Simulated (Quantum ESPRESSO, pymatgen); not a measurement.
# LaSb: relaxed cells against the measured structure

A determination of LaSb (Journal of the Less-Common Metals 166 221 1990; from the Crystallography Open Database) has the symmetry Fm-3m by its coordinates and, in the standard setting, a = 6.4900 Å; the temperature isn't stated. Of 2 other database entries left by a screen for date, conditions and known doubts (one for each paper, copies merged, outliers from papers on other subjects dropped), 2 agree within 0.3 % on the edges; their volumes differ by -0.7 to +0.5 %. The edges are given to two decimals, so volume errors under about 0.2 % aren't resolved. The calculations give a static lattice, without the thermal and zero-point expansion that the measured cell holds, so a cell somewhat smaller than measured can be the better one. How near does each level of theory come, and at what cost?

Program: Quantum ESPRESSO 7.5. Level of theory: plane-wave DFT, scalar-relativistic, without spin-orbit coupling; levels PBEsol, LDA, vdW-DF-cx, rVV10, rev-vdW-DF2 and PBEsol-D3(BJ), program as each step says. Results are calculated unless marked as measured.

### 1. Set-up

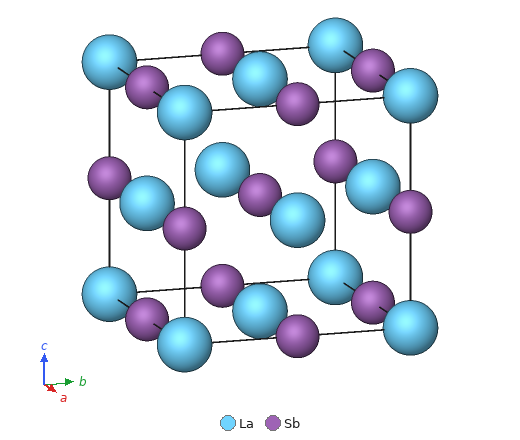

Start, viewed slightly off an axis; lanthanum blue, antimony purple. This picture shows the conventional cell, with its axes. Some periodic images of atoms are drawn too.

### 2. PBEsol, the base run (Quantum ESPRESSO, GBRV 1.5 ultrasoft)

The work starts with PBEsol at the base settings of this series. The cutoff is 544 eV.

File pw.in:

```
&control
  calculation = 'vc-relax'
  pseudo_dir = './'
  outdir = './tmp'
  disk_io = 'none'
  tstress = .true.
  tprnfor = .true.
  forc_conv_thr = 3.89e-04
  etot_conv_thr = 1.0e-4
  nstep = 60
/
&system
  ibrav = 0
  nat = 2
  ntyp = 2
  ecutwfc = 40
  ecutrho = 240
  occupations = 'smearing'
  smearing = 'fd'
  degauss = 0.00367
/
&electrons
  conv_thr = 1.0e-08
  mixing_beta = 0.4
  electron_maxstep = 120
/
&ions
/
&cell
  press_conv_thr = 0.15
/
ATOMIC_SPECIES
  La 138.905 la_pbesol_v1.uspp.F.UPF
  Sb 121.760 sb_pbesol_v1.4.uspp.F.UPF
CELL_PARAMETERS angstrom
  0.00000000 3.24500000 3.24500000
  3.24500000 0.00000000 3.24500000
  3.24500000 3.24500000 0.00000000
ATOMIC_POSITIONS crystal
  La 0.00000000 0.00000000 0.00000000
  Sb 0.50000000 0.50000000 0.50000000
K_POINTS automatic
  9 9 9 0 0 0
```

Launch:

```console
$ OMP_NUM_THREADS=1 mpirun -n 4 pw.x -nk 4 -in pw.in > pw.x.log
```

The log of the run:

```text
Program PWSCF v.7.5 starts

     This program is part of the open-source Quantum ESPRESSO suite
     for quantum simulation of materials; please cite
         "P. Giannozzi et al., J. Phys.:Condens. Matter 21 395502 (2009);
         "P. Giannozzi et al., J. Phys.:Condens. Matter 29 465901 (2017);
         "P. Giannozzi et al., J. Chem. Phys. 152 154105 (2020);
          URL
     in publications or presentations arising from this work. More details at

     Parallel version (MPI & OpenMP), running on       4 processor cores
     Number of MPI processes:                 4
     Threads/MPI process:                     1

     MPI processes distributed on     1 nodes
     15563 MiB available memory on the printing compute node when the environment starts

     Current dimensions of program PWSCF are:
     Max number of different atomic species (ntypx) = 10
     Max number of k-points (npk) =  40000
     Max angular momentum in pseudopotentials (lmaxx) =  4
     Message from routine setup:
     using ibrav=0 with symmetry is DISCOURAGED, use correct ibrav instead

     K-points division:     npool     =       4
     Subspace diagonalization in iterative solution of the eigenvalue problem:
     a serial algorithm will be used

     G-vector sticks info
     --------------------
     sticks:   dense  smooth     PW     G-vecs:    dense   smooth      PW
     Sum        1237     835    253                28811    15665    2685

     Using Slab Decomposition

     bravais-lattice index     =            0
     lattice parameter (alat)  =       8.6722  a.u.
     unit-cell volume          =     461.1802 (a.u.)^3
     number of atoms/cell      =            2
     number of atomic types    =            2
     number of electrons       =        26.00
     number of Kohn-Sham states=           17
     kinetic-energy cutoff     =      40.0000  Ry
     charge density cutoff     =     240.0000  Ry
     scf convergence threshold =      1.0E-08
     mixing beta               =       0.4000
     number of iterations used =            8  plain     mixing
     energy convergence thresh.=      1.0E-04
     force convergence thresh. =      3.9E-04
     press convergence thresh. =      1.5E-01
     Exchange-correlation= SLA  PW   PSX  PSC
                           (   1   4  10   8   0   0   0)
     nstep                     =           60

     celldm(1)=   8.672186  celldm(2)=   0.000000  celldm(3)=   0.000000
     celldm(4)=   0.000000  celldm(5)=   0.000000  celldm(6)=   0.000000

     crystal axes: (cart. coord. in units of alat)
               a(1) = (   0.000000   0.707107   0.707107 )
               a(2) = (   0.707107   0.000000   0.707107 )
               a(3) = (   0.707107   0.707107   0.000000 )

     reciprocal axes: (cart. coord. in units 2 pi/alat)
               b(1) = ( -0.707107  0.707107  0.707107 )
               b(2) = (  0.707107 -0.707107  0.707107 )
               b(3) = (  0.707107  0.707107 -0.707107 )

     PseudoPot. # 1 for La read from file:
     ./la_pbesol_v1.uspp.F.UPF
     Pseudo is Ultrasoft + core correction, Zval = 11.0
     Generated by new atomic code, or converted to UPF format
     Using radial grid of  995 points,  8 beta functions with:
                l(1) =   0
                l(2) =   0
                l(3) =   1
                l(4) =   1
                l(5) =   2
                l(6) =   2
                l(7) =   3
                l(8) =   3
     Q(r) pseudized with  8 coefficients,  rinner =    1.700   1.700   1.700
                                                       1.700   1.700   1.700
                                                       1.700

     PseudoPot. # 2 for Sb read from file:
     ./sb_pbesol_v1.4.uspp.F.UPF
     Pseudo is Ultrasoft + core correction, Zval = 15.0
     Generated by new atomic code, or converted to UPF format
     Using radial grid of  891 points,  6 beta functions with:
                l(1) =   0
                l(2) =   0
[...]
Q(r) pseudized with  8 coefficients,  rinner =    1.350   1.350   1.350
                                                       1.350   1.350

     atomic species   valence    mass     pseudopotential
     La               11.00   138.90500     La( 1.00)
     Sb               15.00   121.76000     Sb( 1.00)

     48 Sym. Ops., with inversion, found

   Cartesian axes

     site n.     atom                  positions (alat units)
         1        La     tau(   1) = (   0.0000000   0.0000000   0.0000000  )
         2        Sb     tau(   2) = (   0.7071068   0.7071068   0.7071068  )

     number of k points=    35  Fermi-Dirac smearing, width (Ry)=  0.0037
     [... k-point list left out ...]

     Dense  grid:    28811 G-vectors     FFT dimensions: (  45,  45,  45)

     Smooth grid:    15665 G-vectors     FFT dimensions: (  36,  36,  36)

     Estimated max dynamical RAM per process >     101.70 MB

     Estimated total dynamical RAM >     385.68 MB

     Check: negative core charge=   -0.000004

     Initial potential from superposition of free atoms

     starting charge      24.9706, renormalised to      26.0000

     negative rho (up, down):  8.004E-02 0.000E+00
     Starting wfcs are   29 randomized atomic wfcs

     total cpu time spent up to now is        1.2 secs
[...]
crystal axes: (cart. coord. in units of alat)
               a(1) = (   0.000000   0.703022   0.703022 )
               a(2) = (   0.703022  -0.000000   0.703022 )
               a(3) = (   0.703022   0.703022  -0.000000 )

     reciprocal axes: (cart. coord. in units 2 pi/alat)
               b(1) = ( -0.711216  0.711216  0.711216 )
               b(2) = (  0.711216 -0.711216  0.711216 )
               b(3) = (  0.711216  0.711216 -0.711216 )

     PseudoPot. # 1 for La read from file:
     ./la_pbesol_v1.uspp.F.UPF
     Pseudo is Ultrasoft + core correction, Zval = 11.0
     Generated by new atomic code, or converted to UPF format
     Using radial grid of  995 points,  8 beta functions with:
[...]
Q(r) pseudized with  8 coefficients,  rinner =    1.700   1.700   1.700
                                                       1.700   1.700   1.700
                                                       1.700

     PseudoPot. # 2 for Sb read from file:
     ./sb_pbesol_v1.4.uspp.F.UPF
     Pseudo is Ultrasoft + core correction, Zval = 15.0
     Generated by new atomic code, or converted to UPF format
     Using radial grid of  891 points,  6 beta functions with:
[...]
l(2) =   0
                l(3) =   1
                l(4) =   1
                l(5) =   2
                l(6) =   2
     Q(r) pseudized with  8 coefficients,  rinner =    1.350   1.350   1.350
                                                       1.350   1.350

     atomic species   valence    mass     pseudopotential
     La               11.00   138.90500     La( 1.00)
     Sb               15.00   121.76000     Sb( 1.00)

     48 Sym. Ops., with inversion, found

   Cartesian axes

     site n.     atom                  positions (alat units)
         1        La     tau(   1) = (  -0.0000000   0.0000000   0.0000000  )
         2        Sb     tau(   2) = (   0.7030217   0.7030217   0.7030217  )

     number of k points=    35  Fermi-Dirac smearing, width (Ry)=  0.0037
     [... k-point list left out ...]

     Dense  grid:    28475 G-vectors     FFT dimensions: (  45,  45,  45)

     Smooth grid:    15473 G-vectors     FFT dimensions: (  36,  36,  36)

     Estimated max dynamical RAM per process >     101.12 MB

     Estimated total dynamical RAM >     383.64 MB

     Check: negative core charge=   -0.000004

     Initial potential from superposition of free atoms

     starting charge      24.9706, renormalised to      26.0000

[...]
Starting wfcs are   29 randomized atomic wfcs

[...]
per-process dynamical memory:    64.3 Mb

     Self-consistent Calculation

[...]
c_bands:  1 eigenvalues not converged
     c_bands:  1 eigenvalues not converged
     c_bands:  1 eigenvalues not converged
     c_bands:  2 eigenvalues not converged
[...]
total energy              =    -286.97500281 Ry
[...]
iteration # 10     ecut=    40.00 Ry     beta= 0.40
     Davidson diagonalization with overlap
     ethr =  9.21E-09,  avg # of iterations =  3.7

[...]
total cpu time spent up to now is       37.6 secs

     total energy              =    -286.97500340 Ry
     estimated scf accuracy    <       0.00000002 Ry

     iteration # 11     ecut=    40.00 Ry     beta= 0.40
     Davidson diagonalization with overlap
     ethr =  6.07E-11,  avg # of iterations =  5.4

[...]
total cpu time spent up to now is       38.4 secs

     total energy              =    -286.97500342 Ry
     estimated scf accuracy    <       0.00000002 Ry

     iteration # 12     ecut=    40.00 Ry     beta= 0.40
     Davidson diagonalization with overlap
     ethr =  6.07E-11,  avg # of iterations =  3.3

     negative rho (up, down):  5.717E-02 0.000E+00

     total cpu time spent up to now is       39.0 secs

     total energy              =    -286.97500342 Ry
     estimated scf accuracy    <          2.7E-09 Ry

     iteration # 13     ecut=    40.00 Ry     beta= 0.40
     Davidson diagonalization with overlap
     ethr =  1.04E-11,  avg # of iterations =  3.9

     negative rho (up, down):  5.717E-02 0.000E+00

     total cpu time spent up to now is       39.6 secs

     total energy              =    -286.97500342 Ry
     estimated scf accuracy    <          2.3E-10 Ry

     iteration # 14     ecut=    40.00 Ry     beta= 0.40
     Davidson diagonalization with overlap
     ethr =  8.87E-13,  avg # of iterations =  4.0

     negative rho (up, down):  5.717E-02 0.000E+00

     total cpu time spent up to now is       40.3 secs

     End of self-consistent calculation
     [... eigenvalues left out ...]
     the Fermi energy is     9.9010 ev

!    total energy              =    -286.97500342 Ry
     estimated scf accuracy    <          9.1E-12 Ry
     smearing contrib. (-TS)   =      -0.00017119 Ry
     internal energy E=F+TS    =    -286.97483224 Ry

     The total energy is F=E-TS. E is the sum of the following terms:
     one-electron contribution =     -96.24748788 Ry
     hartree contribution      =      61.36330832 Ry
     xc contribution           =     -92.49915564 Ry
     ewald contribution        =    -159.59149705 Ry

     convergence has been achieved in  14 iterations

     negative rho (up, down):  5.717E-02 0.000E+00

     Forces acting on atoms (cartesian axes, Ry/au):

     atom    1 type  1   force =     0.00000000    0.00000000    0.00000000
     atom    2 type  2   force =     0.00000000    0.00000000    0.00000000

     Total force =     0.000000     Total SCF correction =     0.000000

     Computing stress (Cartesian axis) and pressure

     negative rho (up, down):  5.717E-02 0.000E+00
          total   stress  (Ry/bohr**3)                   (kbar)     P=        0.05
   0.00000036  -0.00000000  -0.00000000            0.05       -0.00       -0.00
  -0.00000000   0.00000036  -0.00000000           -0.00        0.05       -0.00
  -0.00000000  -0.00000000   0.00000036           -0.00       -0.00        0.05

     Message from routine punch:
     Nothing written, as per user request (disk_io='none')

     [... timings left out ...]
=------------------------------------------------------------------------------=
   JOB DONE.
=------------------------------------------------------------------------------=
```

Run time: 42 s. Hardware: 4 MPI ranks of Arm Neoverse V2, shared host; peak memory 0.61 GiB.

The steps of the relaxation:

| step | energy less that of the first step (eV) | largest force (eV/Å) | volume (Å³) |
| --- | --- | --- | --- |
| 1 | 0.0000 | 0.0000 | 68.34 |
| 2 | -0.0017 | 0.0000 | 68.01 |
| 3 | -0.0032 | 0.0000 | 67.52 |
| 4 | -0.0036 | 0.0000 | 67.16 |
| 5 | -0.0035 | 0.0000 | 67.16 |

| conventional cell, symmetrised | before | after | change |
| --- | --- | --- | --- |
| a (Å) | 6.490 | 6.453 | -0.6 % |
| b (Å) | 6.490 | 6.453 | -0.6 % |
| c (Å) | 6.490 | 6.453 | -0.6 % |
| volume (Å³/atom) | 34.17 | 33.58 | -1.7 % |

Final coordinates:

```xyz
2
Lattice="0.0000 3.2263 3.2263 3.2263 0.0000 3.2263 3.2263 3.2263 0.0000" Properties=species:S:1:pos:R:3 pbc="T T T"
La    0.0000    0.0000    0.0000
Sb    3.2263    3.2263    3.2263
```

Quantum ESPRESSO ends a cell relaxation with one calculation on a basis chosen anew, whose energy isn't comparable with those of the walk. The program keeps the symmetry of the start, so no distortion to lower symmetry was tested.

Conventional cell: a = 6.4525 Å (-0.58 %); volume 33.581 Å³ an atom.

PBEsol: volume error -1.7 %.

### 3. LDA

LDA binds too strongly as a rule, so it should give a small cell.

Edit pw.in of step 2 so:

```diff
@@ -32,4 +32,4 @@
 ATOMIC_SPECIES
-  La 138.905 la_pbesol_v1.uspp.F.UPF
-  Sb 121.760 sb_pbesol_v1.4.uspp.F.UPF
+  La 138.905 la_lda_v1.uspp.F.UPF
+  Sb 121.760 sb_lda_v1.4.uspp.F.UPF
 CELL_PARAMETERS angstrom
```

The log of the run:

```text
[banner, memory and clock lines left out]
Program PWSCF v.7.5 starts

          URL

     Message from routine setup:
     using ibrav=0 with symmetry is DISCOURAGED, use correct ibrav instead

     G-vector sticks info

     bravais-lattice index     =            0
     lattice parameter (alat)  =       8.6722  a.u.
     unit-cell volume          =     461.1802 (a.u.)^3
     number of atoms/cell      =            2
[...]
Computing stress (Cartesian axis) and pressure

     negative rho (up, down):  6.311E-02 0.000E+00
          total   stress  (Ry/bohr**3)                   (kbar)     P=        0.23
[...]
0.00000000   0.00000156   0.00000000            0.00        0.23        0.00
  -0.00000000   0.00000000   0.00000156           -0.00        0.00        0.23

     Message from routine punch:
     Nothing written, as per user request (disk_io='none')

     [... timings left out ...]
[key lines of the parts left out:]
!    total energy              =    -286.96739999 Ry
the Fermi energy is    10.0597 ev
convergence has been achieved in  17 iterations
```

The job ended after 45 s (4 MPI ranks; peak memory 0.61 GiB).

Conventional cell: a = 6.4005 Å (-1.38 %); volume 32.775 Å³ an atom.

LDA: volume error -4.1 %, against -1.7 % for PBEsol; the edges move by 0.81 % at most.

### 4. vdW-DF-cx

vdW-DF-cx is a nonlocal functional that holds dispersion in the density itself; it runs on the PBE potentials.

Edit pw.in of step 3 so:

```diff
@@ -20,2 +20,3 @@
   degauss = 0.00367
+  input_dft = 'vdw-df-cx'
 /
@@ -32,4 +33,4 @@
 ATOMIC_SPECIES
-  La 138.905 la_lda_v1.uspp.F.UPF
-  Sb 121.760 sb_lda_v1.4.uspp.F.UPF
+  La 138.905 la_pbe_v1.uspp.F.UPF
+  Sb 121.760 sb_pbe_v1.4.uspp.F.UPF
 CELL_PARAMETERS angstrom
```

The log of the run:

```text
[banner, memory and clock lines left out]
Program PWSCF v.7.5 starts

          URL

     IMPORTANT: XC functional enforced from input :
     Exchange-correlation= VDW-DF-CX
                           (   1   4  27   0   1   0   0)
     Any further DFT definition will be discarded
     Please, verify this is what you really want

     Message from routine setup:
     using ibrav=0 with symmetry is DISCOURAGED, use correct ibrav instead

[...]
0.00000000   0.00000000   0.00000057            0.00        0.00        0.08

     Message from routine punch:
     Nothing written, as per user request (disk_io='none')

     [... timings left out ...]
Note: The following floating-point exceptions are signalling: IEEE_UNDERFLOW_FLAG
Note: The following floating-point exceptions are signalling: IEEE_UNDERFLOW_FLAG
Note: The following floating-point exceptions are signalling: IEEE_UNDERFLOW_FLAG
Note: The following floating-point exceptions are signalling: IEEE_UNDERFLOW_FLAG
[key lines of the parts left out:]
!    total energy              =    -287.17484038 Ry
the Fermi energy is     9.8922 ev
convergence has been achieved in  12 iterations
```

Wall time 63 s (4 MPI ranks); peak memory 0.63 GiB; 4.2 min of CPU time.

Conventional cell: a = 6.4634 Å (-0.41 %); volume 33.751 Å³ an atom.

vdW-DF-cx: volume error -1.2 %, against -1.7 % for PBEsol; the edges move by 0.17 % at most.

### 5. rVV10

rVV10 joins a stiff exchange to a nonlocal correlation term; it runs on the PBE potentials.

Edit pw.in of step 4 so:

```diff
@@ -20,3 +20,3 @@
   degauss = 0.00367
-  input_dft = 'vdw-df-cx'
+  input_dft = 'rvv10'
 /
```

The log of the run:

```text
[banner, memory and clock lines left out]
Program PWSCF v.7.5 starts

          URL

     IMPORTANT: XC functional enforced from input :
     Exchange-correlation= RVV10
                           (   1   4  13   4  26   0   0)
     Any further DFT definition will be discarded
     Please, verify this is what you really want

     Message from routine setup:
     using ibrav=0 with symmetry is DISCOURAGED, use correct ibrav instead

     G-vector sticks info
[...]
Computing stress (Cartesian axis) and pressure

     negative rho (up, down):  5.056E-02 0.000E+00
          total   stress  (Ry/bohr**3)                   (kbar)     P=        0.21
[...]
-0.00000000   0.00000145  -0.00000000           -0.00        0.21       -0.00
   0.00000000   0.00000000   0.00000145            0.00        0.00        0.21

     Message from routine punch:
     Nothing written, as per user request (disk_io='none')

     [... timings left out ...]
[key lines of the parts left out:]
!    total energy              =    -288.11207351 Ry
the Fermi energy is     9.4085 ev
convergence has been achieved in  14 iterations
```

Elapsed: 61 s, on 4 MPI ranks; peak memory 0.63 GiB; 4.1 min of CPU time.

Conventional cell: a = 6.5841 Å (+1.45 %); volume 35.678 Å³ an atom.

rVV10: volume error +4.4 %, against -1.7 % for PBEsol; the edges move by 2.04 % at most.

(Continued in part 2 of 2.)

[Logs are printed without paths, hosts, clocks, repeated set-up lines and the standing remarks that a program may print on its own settings, such as how far it seeks lower states.]

[Hosts, paths, dates, database ids (printed as entryN), source tags and the programs' standing remarks are cut or masked in the printed files.]

[Quantum ESPRESSO's closing line is left out.]
